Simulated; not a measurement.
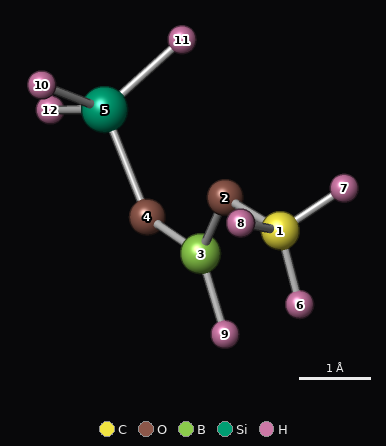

*The input geometry (ball-and-stick view, seen at a tilt; atoms are numbered from 1 in the order of the input).*

Bond lengths as drawn: B–H 1.20 Å, B–O 1.35 to 1.36 Å, C–H 1.09 Å, C–O 1.41 Å, H–Si 1.48 Å and O–Si 1.66 Å.

Molecular dynamics of CH₇BO₂Si (part 1 of 2)

CH₇BO₂Si, SMILES COBO[SiH3], computed with RKS BLYP/6-31G*.

The geometry comes from this level: PBE0-D4/def2-TZVP. Figures and captions count atoms from 1; the log counts them from 0 in places.

### Input
```yaml
crystal:
  periodic: [false, false, false]
  atoms:
    - {symbol: C, position_ang: [-1.243080, -0.089563, 1.810927]}
    - {symbol: O, position_ang: [-0.422472, 0.080781, 0.676437]}
    - {symbol: B, position_ang: [-0.146342, -0.939807, -0.169958]}
    - {symbol: O, position_ang: [0.648066, -0.703044, -1.242183]}
    - {symbol: Si, position_ang: [1.381800, 0.699228, -1.727755]}
    - {symbol: H, position_ang: [-1.592010, -1.122094, 1.901081]}
    - {symbol: H, position_ang: [-0.676182, 0.176612, 2.705375]}
    - {symbol: H, position_ang: [-2.106122, 0.574766, 1.731927]}
    - {symbol: H, position_ang: [-0.589902, -2.039433, 0.015261]}
    - {symbol: H, position_ang: [0.373322, 1.757588, -1.986063]}
    - {symbol: H, position_ang: [2.344558, 1.168717, -0.699795]}
    - {symbol: H, position_ang: [2.105265, 0.381049, -2.981352]}
basis:
  gaussian: {orbitals: "6-31G*"}
hamiltonian: {xc: {name: BLYP}}
md: {timestep: 2 fs, n_steps: 20, ensemble: nvt_langevin, temperature: 700, initial_velocities: maxwell_boltzmann, friction: 0.01, seed: 257}
```

Command:
```bash
dft run in.yaml --threads 4 --pin off --events-out ev --progress --plain --max-ram 10444MiB
```

### What the program printed
```
Functional definition: BLYP
  name "BLYP"
  cite "Becke, Phys. Rev. A 38, 3098 (1988) doi:10.1103/PhysRevA.38.3098"
  cite "Lee, Yang & Parr, Phys. Rev. B 37, 785 (1988) doi:10.1103/PhysRevB.37.785"
  parameter beta = 0.0042
  parameter a = 0.04918
  parameter b = 0.132
  parameter c = 0.2533
  parameter d = 0.349
  exchange = b88_x(beta = beta)
  correlation = lyp_c(a = a, b = b, c = c, d = d)
1100 factors; their error is unknown
mean field evaluation 1: about -13790.3705 eV, gradient 7.0e1 eV
mean field evaluation 2: about -13762.7565 eV, gradient 1.4e2 eV
mean field evaluation 4: about -13799.4045 eV, gradient 8.6e0 eV
mean field evaluation 8: about -13799.5651 eV, gradient 1.4e-1 eV
mean field evaluation 16: about -13799.4826 eV, gradient 3.6e-4 eV
mean field -13799.48263423 eV, -507.1216331827 hartree, gradient 5.5e-5 eV, S^2 0.000000; 0 other end points of the search recorded, 0 dependent functions left out
the calculation of the forces begins
reference -13799.48297176 eV, -507.1216455868 hartree; 24, 24 occupied and 69, 69 virtual orbitals, 1100 factors
md step     0: t =     0.00 fs  T =   641.7 K  F+E_penalty+E_count = -13799.48263423 eV  E_kin = 0.995302 eV  (28 SCF iters)
these checks for a lower state are left out or cut short: starts, cluster_reference, orbital_swaps, neighbouring_geometries, increment
1100 factors; their error is unknown
mean field -13799.00619689 eV, -507.1041244335 hartree, gradient 1.2e-5 eV, S^2 0.000000; 0 other end points of the search recorded, 0 dependent functions left out
[... from here on the field's lines of each further geometry are left out, up to the last ...]
md step     1: t =     2.00 fs  T =   456.8 K  F+E_penalty+E_count = -13799.00619689 eV  E_kin = 0.708500 eV  (30 SCF iters)
md step     2: t =     4.00 fs  T =   525.7 K  F+E_penalty+E_count = -13799.25667610 eV  E_kin = 0.815360 eV  (29 SCF iters)
md step     3: t =     6.00 fs  T =   412.4 K  F+E_penalty+E_count = -13799.01501864 eV  E_kin = 0.639717 eV  (31 SCF iters)
md step     4: t =     8.00 fs  T =   318.0 K  F+E_penalty+E_count = -13798.84472780 eV  E_kin = 0.493227 eV  (31 SCF iters)
md step     5: t =    10.00 fs  T =   353.6 K  F+E_penalty+E_count = -13798.91705663 eV  E_kin = 0.548464 eV  (29 SCF iters)
md step     6: t =    12.00 fs  T =   226.5 K  F+E_penalty+E_count = -13798.70047905 eV  E_kin = 0.351301 eV  (31 SCF iters)
md step     7: t =    14.00 fs  T =   334.0 K  F+E_penalty+E_count = -13798.96256926 eV  E_kin = 0.518126 eV  (31 SCF iters)
md step     8: t =    16.00 fs  T =   362.2 K  F+E_penalty+E_count = -13798.91710673 eV  E_kin = 0.561764 eV  (31 SCF iters)
md step     9: t =    18.00 fs  T =   265.0 K  F+E_penalty+E_count = -13798.72362406 eV  E_kin = 0.411103 eV  (31 SCF iters)
md step    10: t =    20.00 fs  T =   413.5 K  F+E_penalty+E_count = -13799.04302069 eV  E_kin = 0.641464 eV  (31 SCF iters)
md step    11: t =    22.00 fs  T =   496.2 K  F+E_penalty+E_count = -13799.19312016 eV  E_kin = 0.769598 eV  (31 SCF iters)
md step    12: t =    24.00 fs  T =   404.2 K  F+E_penalty+E_count = -13799.05199896 eV  E_kin = 0.626961 eV  (31 SCF iters)
md step    13: t =    26.00 fs  T =   354.4 K  F+E_penalty+E_count = -13799.10173429 eV  E_kin = 0.549734 eV  (31 SCF iters)
md step    14: t =    28.00 fs  T =   351.1 K  F+E_penalty+E_count = -13798.97238618 eV  E_kin = 0.544603 eV  (31 SCF iters)
md step    15: t =    30.00 fs  T =   424.1 K  F+E_penalty+E_count = -13799.06219451 eV  E_kin = 0.657767 eV  (31 SCF iters)
md step    16: t =    32.00 fs  T =   362.8 K  F+E_penalty+E_count = -13799.07879446 eV  E_kin = 0.562712 eV  (30 SCF iters)
md step    17: t =    34.00 fs  T =   273.4 K  F+E_penalty+E_count = -13798.84422886 eV  E_kin = 0.424033 eV  (29 SCF iters)
md step    18: t =    36.00 fs  T =   354.3 K  F+E_penalty+E_count = -13798.98531636 eV  E_kin = 0.549501 eV  (28 SCF iters)
md step    19: t =    38.00 fs  T =   313.6 K  F+E_penalty+E_count = -13798.82645800 eV  E_kin = 0.486397 eV  (31 SCF iters)
the calculation of the forces begins
reference -13798.71022570 eV, -507.0932476927 hartree; 24, 24 occupied and 69, 69 virtual orbitals, 1100 factors
1100 factors; their error is unknown
mean field evaluation 192: about -13798.7099 eV, gradient 1.2e-2 eV
mean field -13798.70988181 eV, -507.0932350550 hartree, gradient 1.3e-5 eV, S^2 0.000000; 1 other end points of the search recorded, 0 dependent functions left out
the calculation of the forces begins
reference -13798.71022570 eV, -507.0932476927 hartree; 24, 24 occupied and 69, 69 virtual orbitals, 1100 factors
md step    20: t =    40.00 fs  T =   238.5 K  F+E_penalty+E_count = -13798.70988181 eV  E_kin = 0.369992 eV  (30 SCF iters)
```

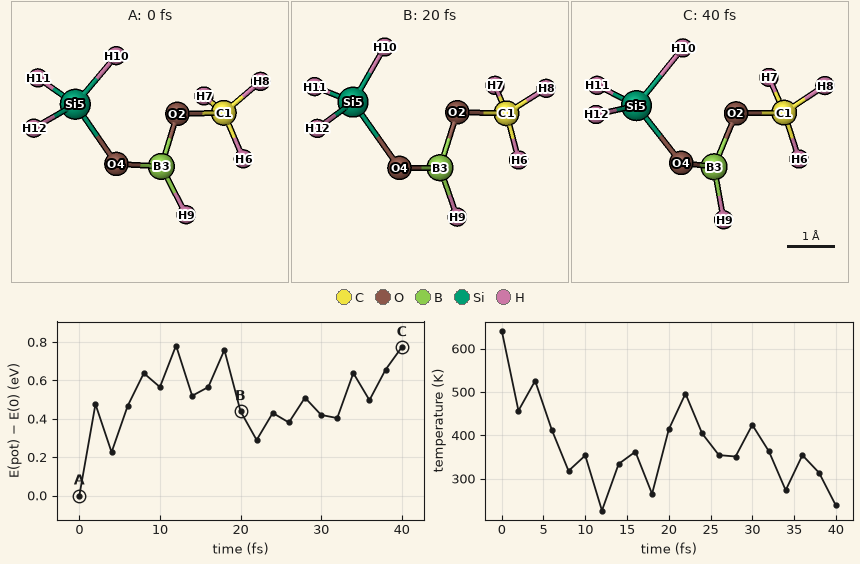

*Frames of the molecular dynamics (ball-and-stick, seen at a tilt) above the curves, on which the letters mark them.*

The trajectory kept here has 21 frames over 40 fs. The temperature starts at 642 K, ranges from 226 to 642 K and averages 362 K over the second half. The potential energy ends 0.773 eV above its first value. After an unweighted best fit of the last frame on the first, the root-mean-square displacement is 0.24 Å.

```
Total energy: -13798.71022570 eV, -507.0932476927 hartree
Atom 0 at    -1.150400    -0.119478     1.768116 Å, force    -0.363880     2.312744     2.760224 eV/Å
Atom 1 at    -0.330188     0.078345     0.646444 Å, force     0.123052    -0.235862    -0.124637 eV/Å
Atom 2 at     0.102184    -0.952032    -0.121213 Å, force    -0.625773    -0.801370    -0.643572 eV/Å
Atom 3 at     0.547276    -0.657012    -1.374174 Å, force     0.305251    -1.490767    -0.360099 eV/Å
Atom 4 at     1.333705     0.702687    -1.753635 Å, force    -0.597217     4.045502     0.618591 eV/Å
Atom 5 at    -1.318454    -1.187009     2.052767 Å, force     0.212452     0.530407    -0.074762 eV/Å
Atom 6 at    -0.695900     0.553201     2.669884 Å, force    -0.622818    -1.847053    -1.484610 eV/Å
Atom 7 at    -2.134058     0.427116     1.626645 Å, force     0.530075    -0.797931    -0.282858 eV/Å
Atom 8 at     0.038155    -2.140038     0.042311 Å, force    -0.251868     0.007403     0.824490 eV/Å
Atom 9 at     0.192927     1.888598    -1.744083 Å, force     1.395961    -1.084227    -0.128441 eV/Å
Atom 10 at     2.384121     1.066988    -0.690508 Å, force    -0.358469    -0.248633    -0.487310 eV/Å
Atom 11 at     1.957881     0.738479    -3.069925 Å, force     0.253232    -0.390212    -0.617016 eV/Å
Dipole moment:    -0.103379    -0.070180     0.300263 e Å
```

### Trajectory as extended XYZ (Å, eV, eV/Å), 21 frames, from step=0 to step=20
```
12
Properties=species:S:1:pos:R:3:forces:R:3 step=0 time_fs=0.0 energy=-13799.48263 temperature=641.7
C    -1.2431   -0.0896    1.8109   -0.2667  -0.0615   0.3703
O    -0.4225    0.0808    0.6764    0.2988   0.5671  -0.1990
B    -0.1463   -0.9398   -0.1700   -0.1914  -0.4956   0.0793
O     0.6481   -0.7030   -1.2422    0.0122  -0.7657  -0.3514
Si    1.3818    0.6992   -1.7278    0.2862   0.5847  -0.1693
H    -1.5920   -1.1221    1.9011   -0.1444  -0.3188   0.0802
H    -0.6762    0.1766    2.7054    0.1682   0.0956   0.3339
H    -2.1061    0.5748    1.7319   -0.3099   0.2294   0.0081
H    -0.5899   -2.0394    0.0153   -0.0387  -0.1328  -0.0023
H     0.3733    1.7576   -1.9861   -0.1000   0.1907  -0.0785
H     2.3446    1.1687   -0.6998    0.1727   0.1097   0.1027
H     2.1053    0.3810   -2.9814    0.1130  -0.0030  -0.1742
12
Properties=species:S:1:pos:R:3:forces:R:3 step=1 time_fs=2.0 energy=-13799.00620 temperature=456.8
C    -1.2448   -0.0937    1.8260   -3.4002  -1.5297  -4.6863
O    -0.4200    0.0866    0.6771    0.0600   0.0543  -0.5490
B    -0.1432   -0.9527   -0.1654   -0.4067  -0.7637   0.7069
O     0.6341   -0.7265   -1.2402    0.5532   0.3360  -1.0394
Si    1.3823    0.7197   -1.7325    0.9598  -1.7946  -0.2306
H    -1.5827   -1.1321    1.9145   -0.0631  -0.2476   0.1265
H    -0.7002    0.1735    2.5769    3.3367   1.7111   5.3861
H    -2.1241    0.5543    1.7285   -0.2046   0.1491   0.0737
H    -0.5360   -2.0970    0.0595    0.0580   0.5115  -0.0912
H     0.4937    1.7811   -2.0023   -1.2396   1.2640  -0.2787
H     2.3582    1.1266   -0.7235    0.4296   0.2360   0.4153
H     2.1036    0.3683   -3.0066   -0.0831   0.0734   0.1668
12
Properties=species:S:1:pos:R:3:forces:R:3 step=2 time_fs=4.0 energy=-13799.25668 temperature=525.7
C    -1.2598   -0.1034    1.8234    0.6511   0.3148   0.2306
O    -0.4173    0.0942    0.6771   -0.3204  -0.5437  -0.7116
B    -0.1385   -0.9679   -0.1592   -0.4823  -0.6815   1.0569
O     0.6218   -0.7493   -1.2407    0.9177   1.1428  -1.4488
Si    1.3856    0.7377   -1.7359    0.8887  -2.7544  -0.3429
H    -1.5760   -1.1589    1.9315    0.1272   0.1487   0.1089
H    -0.5917    0.2291    2.6459   -0.7899  -0.2165   0.3591
H    -2.1514    0.5389    1.7248    0.0583   0.0401   0.1750
H    -0.4931   -2.1374    0.0852    0.0533   0.8395  -0.0972
H     0.5747    1.8492   -2.0232   -1.3751   1.3366  -0.2343
H     2.3867    1.0942   -0.7424    0.4820   0.2462   0.5331
H     2.0963    0.3564   -3.0255   -0.2105   0.1277   0.3714
12
Properties=species:S:1:pos:R:3:forces:R:3 step=3 time_fs=6.0 energy=-13799.01502 temperature=412.4
C    -1.2706   -0.1136    1.8197    2.3574   0.9406   1.9447
O    -0.4148    0.1012    0.6769   -0.6134  -1.0102  -0.6122
B    -0.1339   -0.9834   -0.1490   -0.3250  -0.2206   1.0403
O     0.6110   -0.7686   -1.2435    1.0822   1.6638  -1.5475
Si    1.3914    0.7534   -1.7393   -0.0987  -1.6710  -0.2049
H    -1.5619   -1.1809    1.9550    0.2071   0.3965  -0.0069
H    -0.5145    0.2588    2.7253   -2.4081  -0.9170  -1.5084
H    -2.1705    0.5196    1.7238    0.1801   0.0312   0.2365
H    -0.4554   -2.1516    0.1068   -0.0424   0.7409  -0.0340
H     0.5940    1.9759   -2.0624   -0.3583  -0.1771   0.2219
H     2.4318    1.0739   -0.7444    0.1485   0.1583   0.2939
H     2.0788    0.3577   -3.0198   -0.1294   0.0643   0.1767
12
Properties=species:S:1:pos:R:3:forces:R:3 step=4 time_fs=8.0 energy=-13798.84473 temperature=318.0
C    -1.2749   -0.1214    1.8210    2.8657   1.0166   2.1112
O    -0.4116    0.1054    0.6760   -0.7345  -1.2135  -0.4256
B    -0.1273   -0.9976   -0.1337    0.0625   0.6246   0.6191
O     0.6035   -0.7838   -1.2491    1.0422   1.9343  -1.3366
Si    1.3966    0.7660   -1.7431   -0.6520  -0.7136   0.1563
H    -1.5285   -1.1854    1.9706    0.0436   0.1042  -0.0726
H    -0.5338    0.2507    2.7532   -2.3578  -0.8493  -1.7521
H    -2.1770    0.4892    1.7275   -0.0943   0.2169   0.1664
H    -0.4171   -2.1397    0.1312   -0.2187   0.1714   0.1054
H     0.5856    2.0967   -2.1095    0.3675  -1.3497   0.5962
H     2.4794    1.0614   -0.7353   -0.3181   0.0768  -0.0768
H     2.0631    0.3646   -3.0110   -0.0060  -0.0187  -0.0909
12
Properties=species:S:1:pos:R:3:forces:R:3 step=5 time_fs=10.0 energy=-13798.91706 temperature=353.6
C    -1.2739   -0.1271    1.8277    1.8475   0.9791   0.9366
O    -0.4092    0.1072    0.6750   -0.7075  -1.2636  -0.2021
B    -0.1197   -1.0091   -0.1160    0.5531   1.5141  -0.1287
O     0.5988   -0.7967   -1.2597    0.8356   2.0718  -0.8466
Si    1.4007    0.7764   -1.7476   -0.7835  -0.5015   0.4906
H    -1.4934   -1.1779    1.9805   -0.2015  -0.5574  -0.1061
H    -0.6484    0.2222    2.7153   -0.9590  -0.2001  -0.5673
H    -2.1895    0.4572    1.7354   -0.2424   0.2172  -0.0215
H    -0.3791   -2.1265    0.1486   -0.3973  -0.5043   0.3038
H     0.5873    2.1622   -2.1351    0.5865  -1.7358   0.7393
H     2.5107    1.0529   -0.7231   -0.6238   0.0335  -0.3545
H     2.0458    0.3692   -3.0126    0.0923  -0.0528  -0.2435
12
Properties=species:S:1:pos:R:3:forces:R:3 step=6 time_fs=12.0 energy=-13798.70048 temperature=226.5
C    -1.2688   -0.1301    1.8365   -1.5661  -0.6722  -3.2984
O    -0.4094    0.1082    0.6743   -0.6470  -1.1392   0.1779
B    -0.1126   -1.0112   -0.0987    0.8653   1.3378  -0.8503
O     0.5958   -0.8064   -1.2738    0.5428   2.1542  -0.2080
Si    1.4025    0.7861   -1.7523   -0.8238  -0.7694   0.6892
H    -1.4669   -1.1844    1.9988   -0.2614  -0.5703  -0.2172
H    -0.7948    0.2022    2.6458    2.3257   1.6967   3.7434
H    -2.2069    0.4377    1.7454   -0.1133  -0.0769  -0.2795
H    -0.3514   -2.1396    0.1666   -0.3610  -0.3302   0.3115
H     0.6036    2.1640   -2.1255    0.5073  -1.6121   0.7090
H     2.5157    1.0463   -0.7179   -0.6623   0.0333  -0.4437
H     2.0187    0.3717   -3.0219    0.1938  -0.0519  -0.3339
```

Timing: the run behind this (12 atoms in its input) took 9 s of wall time on 4 threads of AMD EPYC 9R45. The host was shared, and the program was a development build.
